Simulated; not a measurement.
# How the valence spectrum of LaTl₃ changes with photon energy

LaTl₃, cubic, space group Pm3̄m (No. 221), with a = 4.799 Å. An LDA+U calculation by the program (a plane-wave cutoff of 420 eV and 8 × 8 × 8 k-points); the density of states was taken on 10 × 10 × 10 k-points. An effective U acts on La f (6 eV). Each shell's density of states is weighted with its atomic cross section and its angular factor (unpolarised light, analyser at 60°) and broadened (Gaussian of 0.15 eV, Lorentzian of 0.1 eV growing by 0.05 eV per eV of depth).

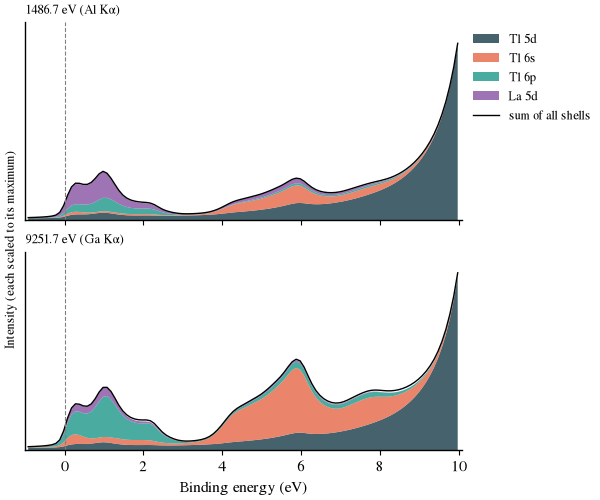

At 1486.7 eV the plotted intensity is mostly Tl 5d (64 %) with Tl 6s (14 %) and La 5d (13 %). At 9251.7 eV the plotted intensity is a mix of Tl 5d (44 %), Tl 6s (35 %) and Tl 6p (16 %). The share of Tl 6s grows the most on going to the higher photon energy. Between 1486.7 and 9251.7 eV the cross section per electron falls by a factor of 89 for Tl 5d and of 24 for Tl 6s. Other strong lines lie outside the plot: Tl 5d at 11.3 eV and La 5p at 16.8 eV. Measured levels of such inner shells lie deeper. Spin–orbit coupling, left out here, splits the Tl 5d and La 5p lines. With the lifetime broadening chosen here, their tails reach into the plot and count in the shares.

The levels are Kohn–Sham ones, so measured peaks can lie elsewhere, and satellites and background are missing. Spin–orbit coupling is left out. It splits the 6p states of Tl by over 1 eV, so the real states there look different. The Tl 5d level splits in two as well.

Cost of the run (SCF, states at listed k-points, bands and DOS, LDA+U, LaTl3, 4 atoms, k-mesh 8×8×8, cutoff 420 eV, dense mesh 10×10×10): 18 s of wall time on 2 threads of Arm Neoverse V1, shared host.
